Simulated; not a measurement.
Run report: Si₄₈O (charge −1), single-point calculation (part 1 of 2)

System: Si₄₈O (defect cell, 49 atoms in the cell, total charge −1).
Method: DFT, PBE, plane waves, PAW, spin-polarised.

The structure derives from a Materials Project entry.

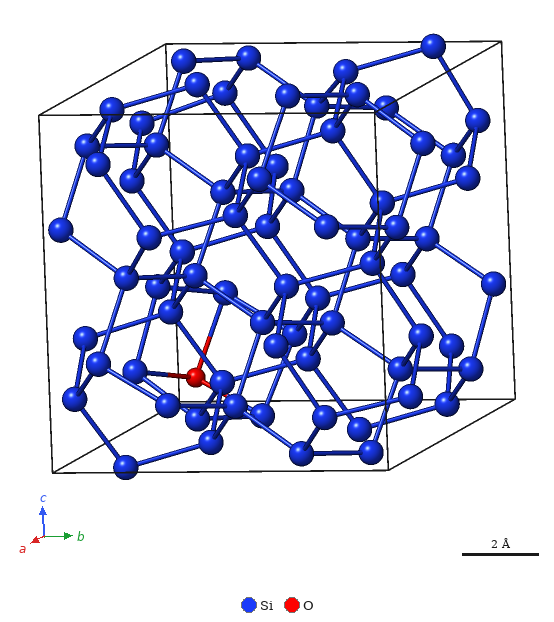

The structure as given in the input (ball-and-stick view of the cell of the calculation, seen slightly off an axis). Near neighbours in the crystal (not all of them lie inside the picture): Si has 4 Si at 2.35 to 2.43 Å; Si has 1 O at 2.39 Å and 4 Si at 2.32 to 2.43 Å; O has 6 Si at 2.39 Å.

### Input file
```yaml
crystal:
  lattice:
    - [-3.8512806405, -6.6706137437, 6.3650226989]
    - [7.7025612811, 1.0e-10, 6.3650226989]
    - [-3.8512806406, 6.6706137436, 6.3650226989]
  atoms:
    - { symbol: Si, position: [0.5247681384, 0.1864209667, 0.3542942437] }
    - { symbol: Si, position: [0.3546726389, 0.0208596742, 0.6879288753] }
    - { symbol: Si, position: [0.6879288753, 0.3546726389, 0.0208596742] }
    - { symbol: Si, position: [0.3542942437, 0.5247681384, 0.1864209667] }
    - { symbol: Si, position: [0.6874820157, 0.8555770565, 0.5179517662] }
    - { symbol: Si, position: [0.8658971439, 0.0225584134, 0.179468196], spin: 0.077 }
    - { symbol: Si, position: [0.1864209667, 0.3542942437, 0.5247681384] }
    - { symbol: Si, position: [0.5179517662, 0.6874820157, 0.8555770565] }
    - { symbol: Si, position: [0.0225584134, 0.179468196, 0.8658971439], spin: 0.077 }
    - { symbol: Si, position: [0.0208596742, 0.6879288753, 0.3546726389] }
    - { symbol: Si, position: [0.8555770565, 0.5179517662, 0.6874820157] }
    - { symbol: Si, position: [0.179468196, 0.8658971439, 0.0225584134], spin: 0.077 }
    - { symbol: Si, position: [0.6869124556, 0.5214551983, 0.3545668753] }
    - { symbol: Si, position: [0.5214551983, 0.3545668753, 0.6869124556] }
    - { symbol: Si, position: [0.8513360832, 0.6861371443, 0.0192714826] }
    - { symbol: Si, position: [0.5153844621, 0.8603856949, 0.1880041003] }
    - { symbol: Si, position: [0.8603856949, 0.1880041003, 0.5153844621] }
    - { symbol: Si, position: [0.0222199267, 0.3592258352, 0.1904790731], spin: 0.077 }
    - { symbol: Si, position: [0.3545668753, 0.6869124556, 0.5214551983] }
    - { symbol: Si, position: [0.6861371443, 0.0192714826, 0.8513360832] }
    - { symbol: Si, position: [0.1880041003, 0.5153844621, 0.8603856949] }
    - { symbol: Si, position: [0.1904790731, 0.0222199267, 0.3592258352], spin: 0.077 }
    - { symbol: Si, position: [0.0192714826, 0.8513360832, 0.6861371443] }
    - { symbol: Si, position: [0.3592258352, 0.1904790731, 0.0222199267], spin: 0.077 }
    - { symbol: Si, position: [0.6487149005, 0.3110896102, 0.4791846509] }
    - { symbol: Si, position: [0.4787377914, 0.1458069925, 0.8119940278] }
    - { symbol: Si, position: [0.8119940278, 0.4787377914, 0.1458069925] }
    - { symbol: Si, position: [0.4791846509, 0.6487149005, 0.3110896102] }
    - { symbol: Si, position: [0.8123724229, 0.9802457, 0.6418985283] }
    - { symbol: Si, position: [0.9871984707, 0.1441082532, 0.3007695228], spin: 0.077 }
    - { symbol: Si, position: [0.3110896102, 0.4791846509, 0.6487149005] }
    - { symbol: Si, position: [0.6418985283, 0.8123724229, 0.9802457] }
    - { symbol: Si, position: [0.1441082532, 0.3007695228, 0.9871984707], spin: 0.077 }
    - { symbol: Si, position: [0.1458069925, 0.8119940278, 0.4787377914] }
    - { symbol: Si, position: [0.9802457, 0.6418985283, 0.8123724229] }
    - { symbol: Si, position: [0.3007695228, 0.9871984707, 0.1441082532], spin: 0.077 }
    - { symbol: Si, position: [0.8120997914, 0.6452114683, 0.479754211] }
    - { symbol: Si, position: [0.6452114683, 0.479754211, 0.8120997914] }
    - { symbol: Si, position: [0.9761875936, 0.8074408314, 0.1444467399], spin: 0.077 }
    - { symbol: Si, position: [0.6512822046, 0.9786625663, 0.3062809717] }
    - { symbol: Si, position: [0.9786625663, 0.3062809717, 0.6512822046] }
    - { symbol: Si, position: [0.147395184, 0.4805295224, 0.3153305835] }
    - { symbol: Si, position: [0.479754211, 0.8120997914, 0.6452114683] }
    - { symbol: Si, position: [0.8074408314, 0.1444467399, 0.9761875936], spin: 0.077 }
    - { symbol: Si, position: [0.3062809717, 0.6512822046, 0.9786625663] }
    - { symbol: Si, position: [0.3153305835, 0.147395184, 0.4805295224] }
    - { symbol: Si, position: [0.1444467399, 0.9761875936, 0.8074408314], spin: 0.077 }
    - { symbol: Si, position: [0.4805295224, 0.3153305835, 0.147395184] }
    - { symbol: O, position: [0.0833333333, 0.0833333333, 0.0833333333], spin: 0.077 }
  host:
    lattice:
      - [3.8512806406, 0.0, 0.0]
      - [-1.9256403203, 3.3353068718, 0.0]
      - [0.0, 0.0, 6.3650226989]
    atoms:
      - { symbol: Si, position: [0.3333333333, 0.6666666667, 0.0629309398] }
      - { symbol: Si, position: [0.6666666667, 0.3333333333, 0.5629309398] }
      - { symbol: Si, position: [0.3333333333, 0.6666666667, 0.4370690602] }
      - { symbol: Si, position: [0.6666666667, 0.3333333333, 0.9370690602] }
total_charge: -1
basis:
  xc_grid: 2
kpoints:
  mp_grid: { grid: [3, 3, 3], shift: [0.0, 0.0, 0.0] }
hamiltonian:
  xc: pbe
scf:
  occupations: { method: gaussian, width: 0.02 }
output:
  forces: true
  eigenvalues: true
magnetization:
  spin_polarized: true
accuracy: high
```

Hardware: 4 threads of Intel Xeon (Granite Rapids), 64 GiB of memory available, shared host.

Launch command:
```bash
dft run input.yaml --threads 4 --pin off --max-ram 8192MiB --backend cpu --events-out ev --progress --plain --runs-dir out
```

### Output
```
Engine: dft, x86_64-unknown-linux-gnu
Pseudopotentials: kind: paw
Pseudopotential: Si, paw, valence charge 4, recommended cutoff 420 eV (normal), Si.paw
Pseudopotential: O, paw, valence charge 6, recommended cutoff 420 eV (normal), O.paw
Functional definition: PBE
  parameter kappa = 0.804
  parameter beta = 0.06672455060314922
  exchange = pbe_x(kappa = kappa, mu = beta*pi^2/3)
  correlation = pbe_c(beta = beta)
Crystal: 49 atoms, lattice volume = 981.120 Å³
Basis set: ecut = 420 eV, 19113 PW (Γ), exchange–correlation on 160×160×160 points (8 copies of the dense FFT grid, shifted against one another)
Bands: 150, of which v1, the nominal top of the filled ones, is band 100 counted from 1 (99 counted from 0)
Symmetry: 6 space group operations
Space group: R32 (ITA 155), of the structure as read, at distance tolerance 9.9e-5 Å
Magnetic group: BNS 155.45 (UNI 1275), of the structure as read, at distance tolerance 9.9e-5 Å
k-points: 6 of 27 (time reversal used)
Non-local potential: Si, projectors of the file, l = 0: 2, l = 1: 2, l = 2: 2
Non-local potential: O, projectors of the file, l = 0: 2, l = 1: 2, l = 2: 1
PAW form: soft (Blöchl's): semilocal exchange-correlation on the pseudo side does not see the compensation charge
PAW one-centre angular grid: Si, 110 points (default); XC on 64 Gauss nodes
PAW one-centre angular grid: O, 110 points (default); XC on 64 Gauss nodes
Initial density: superposition of atomic densities (chi_scale 0.1, normalization cell, long waves kept (reshape's long-wave potential 0.63 eV rms))
Starting moments: Σ|m| = 1.001 μB on 13 of 49 sites
Initial wavefunctions: pseudopotential atomic-orbital guess
Functional: x = pbe(κ = 0.804, μ = 0.2195149727645171), c = pbe(β = 0.06672455060314922)
SCF iter   1: F=—  HF=-31095.898384 eV  |F-HF|=—  |Δ(HF+E_count)|=         —  Δρ=5.09e-2 (↑5.09e-2 ↓4.96e-2)  dr2=2.48e2  dr2_m=1.20e-2  M=0.109 μB ∫|m|=0.177 μB  β_m=0.30  ethr=3.10e-3  ⟨swp⟩=6.6  Hψ=8498  notcnv=0  defer=217
preconditioner: auto → Resta (q_TF=auto, 2.091 Å⁻¹)  ε∞=5.4  [insulator: Δε(μ)=0.049 eV  Ē_g=7.942 eV  σ=0.020 eV  W_gap=0.66  n_scr=154 (ndim 8)  ℏωp=16.7 eV  f_vac=0.000  D(μ)=16.40/eV (n_scr^D=92)  ε∞_Penn≈5.4]
spin=Collinear: Resta preconditioning applied to the charge; magnetization (m = ρ↑ − ρ↓) channel mixes plain (no charge-response kernel on spin).
SCF iter   2: F=—  HF=-31084.667930 eV  |F-HF|=—  |Δ(HF+E_count)|=    1.12e1  Δρ=3.20e-2 (↑3.12e-2 ↓3.20e-2)  dr2=3.82e1  dr2_m=5.90e-3  M=0.187 μB ∫|m|=0.213 μB  β_m=0.30  ethr=3.10e-3  ⟨swp⟩=3.7  Hψ=6813  notcnv=0  defer=524
preconditioner: auto → Kerker (q_TF=auto, 2.091 Å⁻¹)  [metal: Δε(μ)=0.010 eV  Ē_g=8.043 eV  σ=0.020 eV  W_gap=0.27  n_scr=154 (ndim 8)  ℏωp=16.6 eV  f_vac=0.000  D(μ)=21.75/eV (n_scr^D=142)]
spin=Collinear: Kerker preconditioning applied to the charge; magnetization (m = ρ↑ − ρ↓) channel mixes plain (no charge-response kernel on spin).
SCF iter   3: F=—  HF=-31078.670056 eV  |F-HF|=—  |Δ(HF+E_count)|=    6.00e0  Δρ=1.75e-2 (↑1.72e-2 ↓1.75e-2)  dr2=1.21e1  dr2_m=2.81e-3  M=0.162 μB ∫|m|=0.182 μB  β_m=0.30  ethr=3.10e-3  ⟨swp⟩=4.0  Hψ=3579  notcnv=0  defer=530
SCF iter   4: F=—  HF=-31080.494522 eV  |F-HF|=—  |Δ(HF+E_count)|=    1.82e0  Δρ=2.85e-2 (↑2.78e-2 ↓2.85e-2)  dr2=4.98e1  dr2_m=2.07e-3  M=0.208 μB ∫|m|=0.214 μB  β_m=0.30  ethr=3.10e-3  ⟨swp⟩=4.7  Hψ=4457  notcnv=0  defer=528
SCF iter   5: F=—  HF=-31077.877961 eV  |F-HF|=—  |Δ(HF+E_count)|=    2.62e0  Δρ=1.18e-2 (↑1.11e-2 ↓1.18e-2)  dr2=9.75e0  dr2_m=1.69e-3  M=0.094 μB ∫|m|=0.109 μB  β_m=0.30  ethr=3.10e-3  ⟨swp⟩=5.1  Hψ=5264  notcnv=0  defer=518
SCF iter   6: F=—  HF=-31076.574280 eV  |F-HF|=—  |Δ(HF+E_count)|=    1.30e0  Δρ=3.90e-3 (↑3.46e-3 ↓3.90e-3)  dr2=1.73e0  dr2_m=7.98e-4  M=0.075 μB ∫|m|=0.088 μB  β_m=0.30  ethr=3.10e-3  ⟨swp⟩=2.2  Hψ=3332  notcnv=0  defer=517
SCF iter   7: F=—  HF=-31076.468750 eV  |F-HF|=—  |Δ(HF+E_count)|=   1.06e-1  Δρ=2.99e-3 (↑2.72e-3 ↓2.99e-3)  dr2=5.18e-1  dr2_m=3.80e-4  M=0.069 μB ∫|m|=0.080 μB  β_m=0.30  ethr=8.71e-4  ⟨swp⟩=2.2  Hψ=1422  notcnv=0  defer=528
SCF iter   8: F=—  HF=-31076.422007 eV  |F-HF|=—  |Δ(HF+E_count)|=   4.67e-2  Δρ=1.14e-3 (↑1.03e-3 ↓1.14e-3)  dr2=7.09e-2  dr2_m=1.72e-4  M=0.055 μB ∫|m|=0.066 μB  β_m=0.30  ethr=2.60e-4  ⟨swp⟩=3.5  Hψ=2452  notcnv=0  defer=528
Mixer restart at iter 8: flushing history
spin-set hold released at iteration 8 (site moments contracting): the magnetisation degrees of freedom join the quasi-Newton model from the next iteration; the mixer history was flushed
SCF iter   9: F=—  HF=-31076.416747 eV  |F-HF|=—  |Δ(HF+E_count)|=   5.26e-3  Δρ=6.06e-4 (↑6.06e-4 ↓5.65e-4)  dr2=1.18e-2  dr2_m=8.01e-5  M=0.052 μB ∫|m|=0.061 μB  β_m=0.31  ethr=3.56e-5  ⟨swp⟩=2.7  Hψ=3135  notcnv=0  defer=528
SCF iter  10: F=—  HF=-31076.417508 eV  |F-HF|=—  |Δ(HF+E_count)|=   7.61e-4  Δρ=3.97e-4 (↑3.97e-4 ↓3.81e-4)  dr2=6.93e-3  dr2_m=5.61e-5  M=0.043 μB ∫|m|=0.051 μB  β_m=0.44  ethr=5.95e-6  ⟨swp⟩=2.0  Hψ=2458  notcnv=0  defer=528
SCF iter  11: F=—  HF=-31076.419661 eV  |F-HF|=—  |Δ(HF+E_count)|=   2.15e-3  Δρ=1.38e-4 (↑1.38e-4 ↓1.28e-4)  dr2=1.01e-3  dr2_m=9.45e-6  M=0.026 μB ∫|m|=0.030 μB  β_m=0.81  ethr=3.48e-6  ⟨swp⟩=2.0  Hψ=2456  notcnv=0  defer=528
SCF iter  12: F=—  HF=-31076.420523 eV  |F-HF|=—  |Δ(HF+E_count)|=   8.62e-4  Δρ=2.80e-5 (↑1.80e-5 ↓2.80e-5)  dr2=2.72e-5  dr2_m=1.80e-6  M=0.012 μB ∫|m|=0.014 μB  β_m=0.91  ethr=5.08e-7  ⟨swp⟩=2.0  Hψ=2464  notcnv=0  defer=528
SCF iter  13: F=—  HF=-31076.420728 eV  |F-HF|=—  |Δ(HF+E_count)|=   2.05e-4  Δρ=1.47e-5 (↑1.47e-5 ↓8.14e-6)  dr2=3.93e-6  dr2_m=8.44e-7  M=0.008 μB ∫|m|=0.009 μB  β_m=0.95  ethr=1.37e-8  ⟨swp⟩=2.2  Hψ=2550  notcnv=0  defer=528
SCF iter  14: F=—  HF=-31076.420730 eV  |F-HF|=—  |Δ(HF+E_count)|=   1.69e-6  Δρ=6.38e-6 (↑6.38e-6 ↓5.50e-6)  dr2=1.05e-7  dr2_m=3.08e-7  M=0.005 μB ∫|m|=0.006 μB  β_m=0.98  ethr=1.98e-9  ⟨swp⟩=2.5  Hψ=2480  notcnv=0  defer=528
SCF iter  15: F=—  HF=-31076.420730 eV  |F-HF|=—  |Δ(HF+E_count)|=   4.69e-7  Δρ=3.32e-6 (↑2.75e-6 ↓3.32e-6)  dr2=3.02e-8  dr2_m=7.95e-8  M=0.003 μB ∫|m|=0.003 μB  β_m=0.99  ethr=5.03e-11  ⟨swp⟩=18.5  Hψ=14128  notcnv=0
SCF iter  16: F=—  HF=-31076.420730 eV  |F-HF|=—  |Δ(HF+E_count)|=   1.58e-7  Δρ=7.35e-7 (↑5.22e-7 ↓7.35e-7)  dr2=7.81e-9  dr2_m=2.48e-9  M=0.000 μB ∫|m|=0.001 μB  β_m=0.99  ethr=1.52e-11  ⟨swp⟩=4.2  Hψ=5502  notcnv=0
SCF iter  17: F=-31076.420730 eV  HF=-31076.420730 eV  |F-HF|=6.77e-10  |Δ(HF+E_count)|=   9.55e-9  Δρ=2.07e-7 (↑1.32e-7 ↓2.07e-7)  dr2=2.12e-9  dr2_m=2.99e-11  M=0.000 μB ∫|m|=0.000 μB  ethr=3.93e-12  ⟨swp⟩=3.0  Hψ=4233  notcnv=0
SCF 1 converged in 17 iterations: F = -31076.420730 eV  dr2 = 2.12e-9
  greatest PAW one-centre occupation: 0.876 electrons in one spin orbital (limit 2), on the O atom at site 48 (counted from 0), in its partial waves of l = 0
```

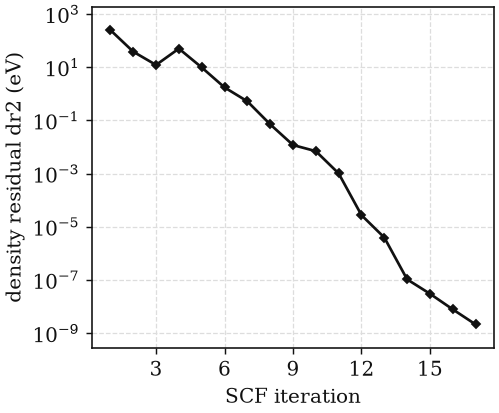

Convergence of the self-consistent field: density residual dr2 against the SCF iteration. The residual comes down, with one marked jump up, by a factor of about 4, at step 4.

```
WARN: the starting moments were not kept: the SCF closed with an absolute magnetisation of 5.6e-5 μB, where they sum to 1.001 μB in size (13 sites). That is at most 0.1 of that sum. Measured as dr2_m measures the in/out step, that magnetisation stands 2.4e-10 eV from none, at or under the dr2_threshold of 1.0e-7 eV: it is no larger than a step whose dr2_m would equal this threshold. The system may hold no moment; this SCF shows only that its start led to no more than that. To try another start: raise the starting moments (crystal.atoms[].spin, magnetization.per_species, magnetization.initial_magnetization, or on a non-collinear deck that types none of these the spinor_matrix: blocks that start its atoms; where the total moment is fixed, keep their sum and leave initial_magnetization as it is; typed ones take the place of any that the run laid by itself, positive ones on a crystal's lanthanoids without a Hubbard term where scf.initial_density.shell_occupations: [] is typed) or, if the notice of its spin-set hold's release reads "site moments contracting" or "site moments show no strong build", lengthen the hold (scf.mixing.spin_hold: { on: { confirm: 4 } }). Each may lead to a state that holds a moment. A second SCF, from the converged charge density, with the starting moments and any scf.initial_density.shell_occupations laid on it anew, would have followed, and was not run: the deck does not ask for one (magnetization.retry_lost_moments is false, the default). To let it run, set magnetization.retry_lost_moments: true and run the deck again, where that key's refused combinations let it; where memory then withholds it, that run's warning says so.
SCF converged after 17 iterations
Magnetization: 0.0001 μB (99.5000 up, 99.5000 down)
Absolute magnetization: 0.0001 μB (∫|ρ↑−ρ↓|, with the PAW one-centre terms)
Spin contamination: 0.0000 ħ² per cell (⟨S²⟩ above its minimum at these occupations)
```

Cost: the run behind this (49 atoms in its input) took 52 s (wall time) on 4 threads of Intel Xeon 6975P-C (Granite Rapids). The machine was shared, so the time is rough. The program was a development build.
